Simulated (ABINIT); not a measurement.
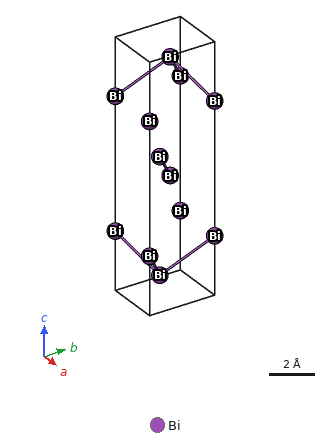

**Figure 1.** The input geometry (ball-and-stick view of the cell 3 times as large as that of the calculation, set on its symmetry axes, seen slightly off an axis). Near neighbours in the crystal (not all of them lie inside the picture): Bi has 3 Bi at 3.06 Å.

## Run report: Bi, band-structure run (part 1 of 3)

The run: band-structure run of Bi (R-3m, 2 atoms in the cell). Method and program: Kohn-Sham DFT of a periodic cell, LDA, JTH PAW LDA v2.0, no spin polarisation (ABINIT 10.8.3).

The structure derives from an entry of the Crystallography Open Database.

Input file:
```
ndtset 2

pp_dirpath "./"
pseudos "Bi.LDA_PW-JTH.xml"

acell 4.7289800521 4.7289800521 4.7289800521 Angstrom
rprim
     0.4794902865     0.2768338460     0.8327377059
    -0.4794902865     0.2768338460     0.8327377059
     0.0000000000    -0.5536676920     0.8327377059
ntypat 1
znucl 83
natom 2
typat 1 1
xred
     0.7660000000     0.7660000000     0.7660000000
     0.2340000000     0.2340000000     0.2340000000

ecut 30.0
pawecutdg 52.0

ixc 7

occopt 3
tsmear 0.05 eV

nstep 100

iomode 3
prtwf 0
prteig 0
prtebands 0
prtden1 1

kptopt1 1
ngkpt1 7 7 7
nshiftk1 1
shiftk1 0.0 0.0 0.0
nband1 19
tolvrs1 1.0e-9

iscf2 -2
getden2 1
nband2 25
nbdbuf2 4
tolwfr2 1.0e-11
kptopt2 -2
ndivsm2 8
prteig2 1
prtvol2 -3
kptbounds2
     0.0000000000     0.0000000000     0.0000000000
     0.5000000000     0.0000000000     0.0000000000
     0.5000000000     0.2403434496    -0.2403434496
```

Run on 1 thread of Arm Neoverse V1, 24 GiB of memory available, shared host.

Launch command:
```bash
abinit run.abi > log 2>&1
```

Log:
```
.Version 10.8.3 of ABINIT
 DATASET    1 : space group R-3 m (#166); Bravais hR (rhombohedral)
================================================================================
 Values of the parameters that define the memory need for DATASET  1.
     intxc =       0    ionmov =       0      iscf =      17    lmnmax =      18
     lnmax =       6     mgfft =      48  mpssoang =       3    mqgrid =    3001
     natom =       2  nloc_mem =       2    nspden =       1   nspinor =       1
    nsppol =       1      nsym =      12    n1xccc =       1    ntypat =       1
    occopt =       3   xclevel =       1
       mpw =        3747          nfft =      110592          nkpt =          44
 PAW method is used; the additional fine FFT grid is defined by:
   mgfftf=        60    nfftf =    216000
================================================================================
================================================================================

 DATASET    2 : space group R-3 m (#166); Bravais hR (rhombohedral)
================================================================================
 Values of the parameters that define the memory need for DATASET  2.
     intxc =       0    ionmov =       0      iscf =      -2    lmnmax =      18
     lnmax =       6     mgfft =      48  mpssoang =       3    mqgrid =    3001
     natom =       2  nloc_mem =       2    nspden =       1   nspinor =       1
    nsppol =       1      nsym =      12    n1xccc =       1    ntypat =       1
    occopt =       3   xclevel =       1
       mpw =        3732          nfft =      110592          nkpt =          19
 PAW method is used; the additional fine FFT grid is defined by:
   mgfftf=        60    nfftf =    216000
================================================================================
================================================================================

--------------------------------------------------------------------------------
------------- Echo of variables that govern the present computation ------------
--------------------------------------------------------------------------------
 -outvars: echo values of preprocessed input variables --------
            acell      8.9364771534E+00  8.9364771534E+00  8.9364771534E+00 Bohr
              amu      2.08980370E+02
             ecut      3.00000000E+01 Hartree
           getden1          0
           getden2          1
             iscf1         17
             iscf2         -2
              ixc           7
           jdtset        1    2
           kptopt1          1
           kptopt2         -2
         kptrlatt        7    0    0      0    7    0      0    0    7
          kptrlen1     5.99893559E+01
          kptrlen2     3.00000000E+01
            natom           2
            nband1         19
            nband2         25
           nbdbuf1          0
           nbdbuf2          4
           ndtset           2
           ndivsm1          0
           ndivsm2          8
            ngfft          48      48      48
          ngfftdg          60      60      60
             nkpt1         44
             nkpt2         19
            nstep         100
             nsym          12
           ntypat           1
           occopt           3
        pawecutdg      5.20000000E+01 Hartree
        prtebands           0
           prteig1          0
           prteig2          1
           prtvol1          0
           prtvol2         -3
            prtwf           0
            rprim      4.7949028650E-01  2.7683384600E-01  8.3273770590E-01
                      -4.7949028650E-01  2.7683384600E-01  8.3273770590E-01
                       0.0000000000E+00 -5.5366769200E-01  8.3273770590E-01
           shiftk1     0.00000000E+00  0.00000000E+00  0.00000000E+00
           shiftk2     5.00000000E-01  5.00000000E-01  5.00000000E-01
          spgroup         166
           tolvrs1     1.00000000E-09
           tolvrs2     0.00000000E+00
           tolwfr1     0.00000000E+00
           tolwfr2     1.00000000E-11
           tsmear      1.83746611E-03 Hartree
            typat      1  1
           useylm           1
           xangst     -3.1697400823E-17  2.2722713936E-18  9.0495239996E+00
                      -8.5803543828E-17  1.1522867326E-16  2.7644759999E+00
            xcart     -5.9899406458E-17  4.2939706176E-18  1.7101121929E+01
                      -1.6214519847E-16  2.1775063431E-16  5.2241025214E+00
             xred      7.6600000000E-01  7.6600000000E-01  7.6600000000E-01
                       2.3400000000E-01  2.3400000000E-01  2.3400000000E-01
            znucl       83.00000

================================================================================

 chkinp: Checking input parameters for consistency, jdtset=   1.

 chkinp: Checking input parameters for consistency, jdtset=   2.

================================================================================
== DATASET  1 ==================================================================

--- !DatasetInfo
iteration_state: {dtset: 1, }
dimensions: {natom: 2, nkpt: 44, mband: 19, nsppol: 1, nspinor: 1, nspden: 1, mpw: 3747, }
cutoff_energies: {ecut:  30.0, pawecutdg:  52.0, }
electrons: {nelect:   3.00000000E+01, charge:   0.00000000E+00, occopt:   3.00000000E+00, tsmear:   1.83746611E-03, }
meta: {optdriver: 0, ionmov: 0, optcell: 0, iscf: 17, paral_kgb: 0, }
...

 Exchange-correlation functional for the present dataset will be:
  LDA: Perdew-Wang 92 LSD fit to Ceperley-Alder data - ixc=7
  J.P.Perdew and Y.Wang, PRB 45, 13244 (1992)

 Real(R)+Recip(G) space primitive vectors, cartesian coordinates (Bohr,Bohr^-1):
 R(1)=  4.2849540  2.4739193  7.4417415  G(1)=  0.1166874  0.0673695  0.0447924
 R(2)= -4.2849540  2.4739193  7.4417415  G(2)= -0.1166874  0.0673695  0.0447924
 R(3)=  0.0000000 -4.9478387  7.4417415  G(3)=  0.0000000 -0.1347390  0.0447924
 Unit cell volume ucvol=  4.7332291E+02 bohr^3
 Angles (23,13,12)=  5.73042342E+01  5.73042342E+01  5.73042342E+01 degrees

 Coarse grid specifications (used for wave-functions):

 getcut: wavevector=  0.0000  0.0000  0.0000  ngfft=  48  48  48
         ecut(hartree)=     30.000   => boxcut(ratio)=   2.17846

 Fine grid specifications (used for densities):

 getcut: wavevector=  0.0000  0.0000  0.0000  ngfft=  60  60  60
         ecut(hartree)=     52.000   => boxcut(ratio)=   2.06842

--- Pseudopotential description ------------------------------------------------
- pspini: atom type   1  psp file is ./Bi.LDA_PW-JTH.xml
 Pseudopotential format is: paw10
 basis_size (lnmax)=  6 (lmn_size= 18), orbitals=   0   0   1   1   2   2
 Spheres core radius: rc_sph= 2.41230754
 Shapefunction is BESSEL type: shapef(r,l)=aa(1,l)*jl(q(1,l)*r)+aa(2,l)*jl(q(2,l)*r)
 Radius for shape functions =  2.20555141
 Compensation charge density is not taken into account in XC energy/potential

   1.57991952E+03                                ecore*ucvol(ha*bohr**3)
--------------------------------------------------------------------------------

================================================================================

--- !BeginCycle
iteration_state: {dtset: 1, }
solver: {iscf: 17, nstep: 100, nline: 4, wfoptalg: 10, }
tolerances: {tolvrs: 1.00E-09, }
...

     iter   Etot(hartree)      deltaE(h)  residm     nres2
 ETOT  1  -139.74836705493    -1.397E+02 5.508E+01 2.108E+01
 ETOT  2  -144.71953243521    -4.971E+00 5.823E-01 9.671E+00
 ETOT  3  -144.74232707897    -2.279E-02 2.479E-01 3.304E+00
 ETOT  4  -144.73832606439     4.001E-03 3.774E-02 7.715E-01
 ETOT  5  -144.73651611591     1.810E-03 2.939E-03 5.444E-02
 ETOT  6  -144.73637064282     1.455E-04 3.908E-03 2.273E-03
 ETOT  7  -144.73636971984     9.230E-07 7.005E-04 1.534E-04
 ETOT  8  -144.73636969953     2.030E-08 1.473E-03 1.163E-05
 ETOT  9  -144.73636971548    -1.594E-08 3.804E-04 2.939E-06
 ETOT 10  -144.73636971296     2.523E-09 6.500E-04 5.211E-08
 ETOT 11  -144.73636971333    -3.705E-10 2.223E-04 6.887E-10

 At SCF step   11       nres2   =  6.89E-10 < tolvrs=  1.00E-09 =>converged.

 Cartesian components of stress tensor (hartree/bohr^3)
  sigma(1 1)=  5.56018877E-05  sigma(3 2)=  0.00000000E+00
  sigma(2 2)=  5.56018870E-05  sigma(3 1)=  0.00000000E+00
  sigma(3 3)=  6.02005940E-05  sigma(2 1)=  0.00000000E+00

--- !ResultsGS
iteration_state: {dtset: 1, }
comment   : Summary of ground state results
lattice_vectors:
- [  4.2849540,   2.4739193,   7.4417415, ]
- [ -4.2849540,   2.4739193,   7.4417415, ]
- [  0.0000000,  -4.9478387,   7.4417415, ]
lattice_lengths: [   8.93648,    8.93648,    8.93648, ]
lattice_angles: [ 57.304,  57.304,  57.304, ] # degrees, (23, 13, 12)
lattice_volume:   4.7332291E+02
convergence: {deltae: -3.705E-10, res2:  6.887E-10, residm:  2.223E-04, diffor: null, }
etotal    :  -1.44736370E+02
entropy   :   0.00000000E+00
fermie    :   2.23333646E-01
cartesian_stress_tensor: # hartree/bohr^3
- [  5.56018877E-05,   0.00000000E+00,   0.00000000E+00, ]
- [  0.00000000E+00,   5.56018870E-05,   0.00000000E+00, ]
- [  0.00000000E+00,   0.00000000E+00,   6.02005940E-05, ]
pressure_GPa:  -1.6810E+00
xred      :
- [  7.6600E-01,   7.6600E-01,   7.6600E-01, Bi]
- [  2.3400E-01,   2.3400E-01,   2.3400E-01, Bi]
cartesian_forces: # hartree/bohr
- [ -5.59897292E-20,   2.65515218E-20,  -9.60019478E-04, ]
- [  5.59897292E-20,  -2.65515218E-20,   9.60019478E-04, ]
force_length_stats: {min:   9.60019478E-04, max:   9.60019478E-04, mean:   9.60019478E-04, }
...

 Integrated electronic density in atomic spheres:
 ------------------------------------------------
 Atom  Sphere_radius  Integrated_density
    1        2.41231         12.19024104
    2        2.41231         12.19024104

================================================================================

 ----iterations are completed or convergence reached----

 Mean square residual over all n,k,spin=   41.980E-08; max=  22.232E-05
 reduced coordinates (array xred) for    2 atoms
       0.766000000000      0.766000000000      0.766000000000
       0.234000000000      0.234000000000      0.234000000000
 rms dE/dt=  7.1442E-03; max dE/dt=  7.1442E-03; dE/dt below (all hartree)
    1       0.007144216777      0.007144216777      0.007144216777
    2      -0.007144216777     -0.007144216777     -0.007144216777

 cartesian coordinates (angstrom) at end:
    1     -0.00000000000000     0.00000000000000     9.04952399961535
    2     -0.00000000000000     0.00000000000000     2.76447599988250

 cartesian forces (hartree/bohr) at end:
    1     -0.00000000000000     0.00000000000000    -0.00096001947829
    2      0.00000000000000    -0.00000000000000     0.00096001947829
 frms,max,avg= 5.5426750E-04 9.6001948E-04   0.000E+00  0.000E+00  0.000E+00 h/b

 cartesian forces (eV/Angstrom) at end:
    1     -0.00000000000000     0.00000000000000    -0.04936618642477
    2      0.00000000000000    -0.00000000000000     0.04936618642477
 frms,max,avg= 2.8501581E-02 4.9366186E-02   0.000E+00  0.000E+00  0.000E+00 e/A
 length scales=  8.936477153350  8.936477153350  8.936477153350 bohr
              =  4.728980052100  4.728980052100  4.728980052100 angstroms
 Fermi (or HOMO) energy (hartree) =   0.22333   Average Vxc (hartree)=  -0.33253
 Eigenvalues (hartree) for nkpt=  44  k points:
 kpt#   1, nband= 19, wtk=  0.00292, kpt=  0.0000  0.0000  0.0000 (reduced coord)
  -0.61148   -0.61148   -0.60586   -0.60586   -0.60528   -0.59896   -0.59847   -0.59847
  -0.59381   -0.59381   -0.25667   -0.05080    0.17292    0.18236    0.18236    0.31896
   0.33574    0.33574    0.43747
      occupation numbers for kpt#   1
   2.00000    2.00000    2.00000    2.00000    2.00000    2.00000    2.00000    2.00000
   2.00000    2.00000    2.00000    2.00000    2.00000    2.00000    2.00000    0.00000
   0.00000    0.00000    0.00000
 prteigrs : prtvol=0 or 1, do not print more k-points.

--- !EnergyTerms
iteration_state     : {dtset: 1, }
comment             : Components of total free energy in Hartree
kinetic             :  9.45647451008473E+00
hartree             :  3.98994440283316E+01
xc                  : -5.08088604328684E+00
Ewald energy        : -1.02660380802320E+02
psp_core            :  3.33793162217874E+00
local_psp           : -1.29727220162509E+02
PAW spherical_terms :  4.00383427627702E+01
internal            : -1.44736294084751E+02
'-kT*entropy'       : -5.13829624815590E-05
total_energy        : -1.44736345467713E+02
total_energy_eV     : -3.93847660035368E+03
...

--- !EnergyTermsDC
iteration_state     : {dtset: 1, }
comment             : '"Double-counting" decomposition of free energy'
band_energy         : -1.18319555046604E+01
Ewald energy        : -1.02660380802320E+02
psp_core            :  3.33793162217874E+00
xc_dc               : -3.92392616408428E+01
PAW spherical_terms :  5.65734799528111E+00
internal            : -1.44736318330363E+02
'-kT*entropy'       : -5.13829624815590E-05
total_energy_dc     : -1.44736369713326E+02
total_energy_dc_eV  : -3.93847726011042E+03
...

--- !EnergyTermsWithPAWCore
iteration_state     : {dtset: 1, }
comment             : 'Components of total free energy, including PAW core contributions'
Total energy        : -4.30389575089780E+04
Total energy DC     : -4.30389575332236E+04
Total energy (eV)   : -1.17114969640117E+06
Total energy DC (eV): -1.17114969706092E+06
...

 Cartesian components of stress tensor (hartree/bohr^3)
  sigma(1 1)=  5.56018877E-05  sigma(3 2)=  0.00000000E+00
  sigma(2 2)=  5.56018870E-05  sigma(3 1)=  0.00000000E+00
  sigma(3 3)=  6.02005940E-05  sigma(2 1)=  0.00000000E+00

-Cartesian components of stress tensor (GPa)         [Pressure= -1.6810E+00 GPa]
- sigma(1 1)=  1.63586402E+00  sigma(3 2)=  0.00000000E+00
- sigma(2 2)=  1.63586399E+00  sigma(3 1)=  0.00000000E+00
- sigma(3 3)=  1.77116262E+00  sigma(2 1)=  0.00000000E+00

================================================================================
== DATASET  2 ==================================================================

--- !DatasetInfo
iteration_state: {dtset: 2, }
dimensions: {natom: 2, nkpt: 19, mband: 25, nsppol: 1, nspinor: 1, nspden: 1, mpw: 3732, }
cutoff_energies: {ecut:  30.0, pawecutdg:  52.0, }
electrons: {nelect:   3.00000000E+01, charge:   0.00000000E+00, occopt:   3.00000000E+00, tsmear:   1.83746611E-03, }
meta: {optdriver: 0, ionmov: 0, optcell: 0, iscf: -2, paral_kgb: 0, }
...

 mkfilename : getden/=0, take file _DEN from output of DATASET   1.

 Exchange-correlation functional for the present dataset will be:
  LDA: Perdew-Wang 92 LSD fit to Ceperley-Alder data - ixc=7
  J.P.Perdew and Y.Wang, PRB 45, 13244 (1992)

 Real(R)+Recip(G) space primitive vectors, cartesian coordinates (Bohr,Bohr^-1):
 R(1)=  4.2849540  2.4739193  7.4417415  G(1)=  0.1166874  0.0673695  0.0447924
 R(2)= -4.2849540  2.4739193  7.4417415  G(2)= -0.1166874  0.0673695  0.0447924
 R(3)=  0.0000000 -4.9478387  7.4417415  G(3)=  0.0000000 -0.1347390  0.0447924
 Unit cell volume ucvol=  4.7332291E+02 bohr^3
 Angles (23,13,12)=  5.73042342E+01  5.73042342E+01  5.73042342E+01 degrees

 Coarse grid specifications (used for wave-functions):

 getcut: wavevector=  0.0000  0.0000  0.0000  ngfft=  48  48  48
         ecut(hartree)=     30.000   => boxcut(ratio)=   2.17846

 Fine grid specifications (used for densities):

 getcut: wavevector=  0.0000  0.0000  0.0000  ngfft=  60  60  60
         ecut(hartree)=     52.000   => boxcut(ratio)=   2.06842
--------------------------------------------------------------------------------
```
